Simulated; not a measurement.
## STM study: Monolayer SbAs

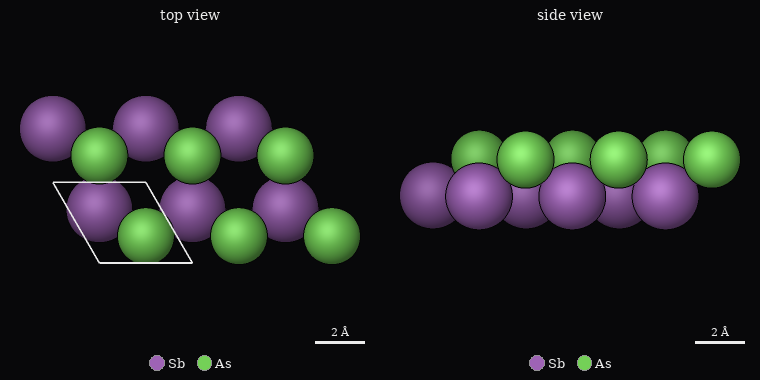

The relaxed structure from above and from the side.

Method: DFT PBE+D3(BJ), scalar-relativistic, plane waves, PAW. Cutoff 420 eV, 33 × 33 k-points, Gaussian smearing 0.05 eV, dipole correction. No spin polarisation. Spin–orbit coupling is left out; with Sb it can shift levels and gaps. The run warns that the functional's potential is rough in the thin density of the vacuum, where the tip is; weak contrasts and barriers may feel it.

Images follow the Tersoff–Hamann model: the current is the local density of the sample's states between the Fermi level and the bias, at the tip's centre. Zero bias is put in the middle of the gap by convention. Bias windows are sharp sums over the levels of the k mesh.

```xyz
2
Lattice="3.8228 0.0000 0.0000 -1.9114 3.3107 0.0000 0.0000 0.0000 18.5200" Properties=species:S:1:pos:R:3 pbc="T T T"
Sb    0.0000    2.2071    8.5000
As    1.9114    1.1036   10.0200
```

Part 1: One image

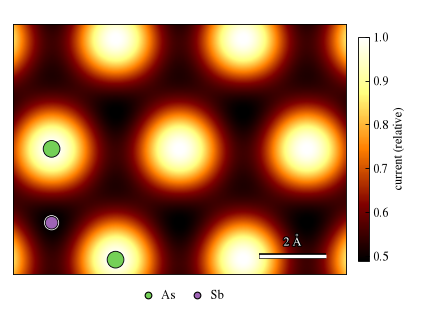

Constant-height image 3.5 Å above the topmost atom of this surface, sample bias −1.30 V. The atoms seen from above are drawn over one corner (deeper ones smaller).

Assign the bright and dark features to the surface structure.

Answer. The brightest spots lie over the top As atoms; the darkest points are over the sites above the Sb atoms 1.5 Å below the top plane. The brightest point carries 2 times the current of the darkest.

Part 2: Approach curves

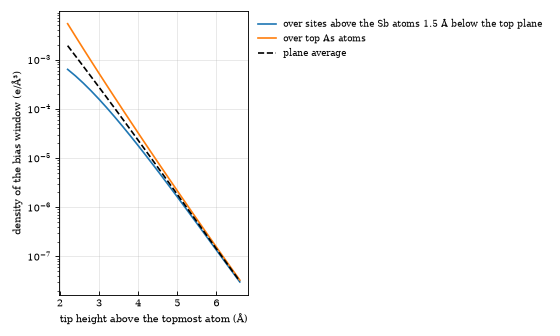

Approach curves over this surface at a sample bias of −1.90 V.

Estimate the decay constant and the apparent barrier, and compare with the vacuum level, which the run puts 4.51 eV above zero bias.

Answer. Near 4 Å the plane average falls as exp(−2.51 z/Å), a factor of 12 per ångström, which gives an apparent barrier of 6.0 eV (0.952 eV Å² times the slope squared). The highest filled states lie 5.21 eV under the vacuum level. The apparent barrier is above 5.21 eV. At 4 Å the 0.25 eV of states nearest the highest filled state carry under 1 % of the density, so deeper states, or ones away from the zone centre, set the barrier.

Part 3: Bias series

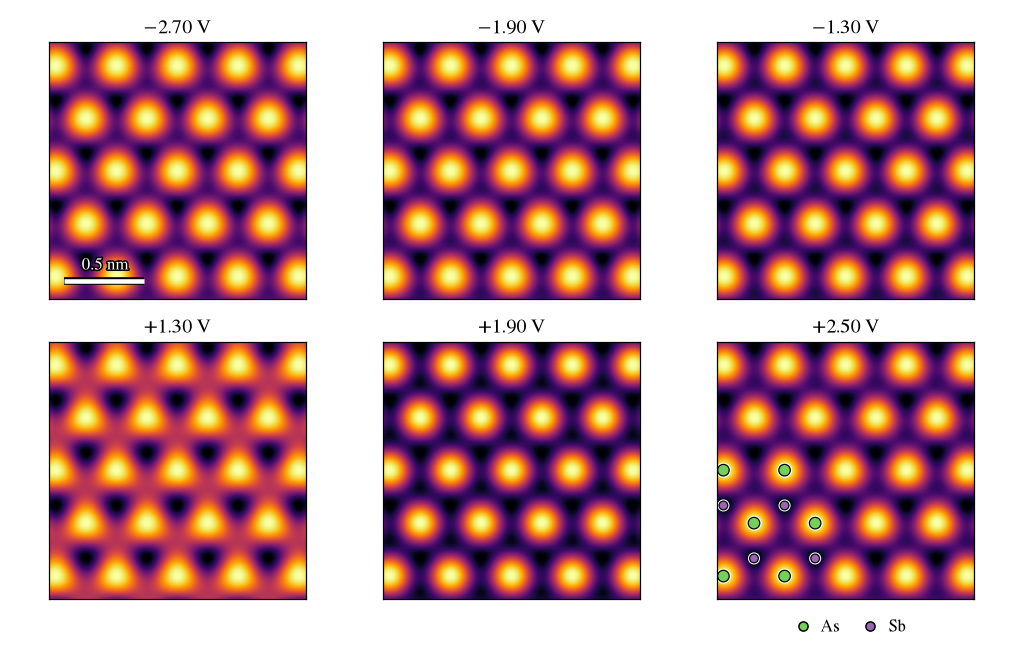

Constant-current images of this surface at 6 sample biases, each on its own colour scale; the last has the atoms seen from above drawn over one corner (deeper ones smaller).

How do the images change with bias?

Answer.
| bias | set point (e/Å³) | corrugation | brightest over |
| --- | --- | --- | --- |
| −2.70 V | 8.8 × 10⁻⁵ | 37 pm | top As atoms |
| −1.90 V | 8.1 × 10⁻⁵ | 34 pm | top As atoms |
| −1.30 V | 4.0 × 10⁻⁵ | 29 pm | top As atoms |
| +1.30 V | 9.2 × 10⁻⁵ | 18 pm | top As atoms |
| +1.90 V | 2.2 × 10⁻⁴ | 13 pm | top As atoms |
| +2.50 V | 3.7 × 10⁻⁴ | 8 pm | top As atoms |

The weakest contrasts here depend on the k mesh and on the tip.

On its k mesh the sheet has a gap of 1.40 eV, inside which this model gives no current; semilocal functionals usually make such gaps too small.

Cost: 3 timed runs behind this (inputs of 2 atoms) needed 10 to 65 s of wall time each, on one thread of Arm Neoverse V1. For example: PBE+D3(BJ) relaxation, 10 s. Launch command: `dft run input.yaml --threads 1 --pin off --max-ram 2211MiB --backend cpu --events-out ev --progress --plain --runs-dir out`. The hosts were shared with other jobs. The program was a development build.
